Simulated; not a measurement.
# Bands of W₂C along high-symmetry lines

W₂C in the trigonal space group P3̄m1; a = 3.070 Å and c = 4.678 Å. The bands below were computed with PBE (a plane-wave cutoff of 420 eV and 12 × 12 × 8 k-points). Dots are the computed points. Zero is the Fermi level.

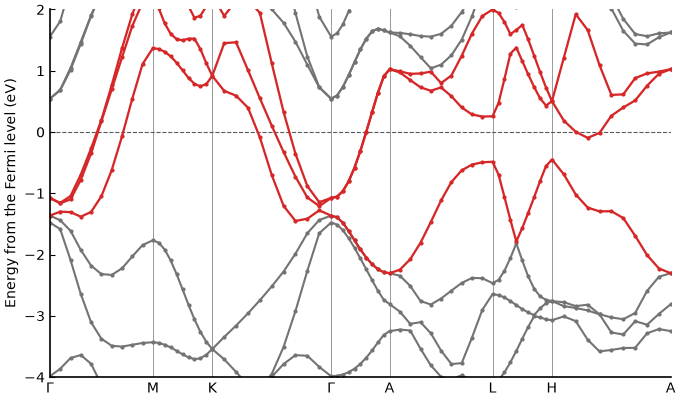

There is no gap: three bands pass through the Fermi level on the path. The lowest of them runs from −2.31 eV at A to 1.37 eV at M. Another, higher up, runs from −1.21 eV between Γ and K (about 10 % of the way from Γ) to 2.23 eV at M. Spin–orbit coupling is left out; with W in the crystal it would split and shift some of these bands, gaps included.

Run time: 17 s on 2 threads of Arm Neoverse V1, shared host (SCF, bands and DOS, PBE, W2C, 3 atoms, k-mesh 12×12×8, cutoff 420 eV, dense mesh 24×24×14).
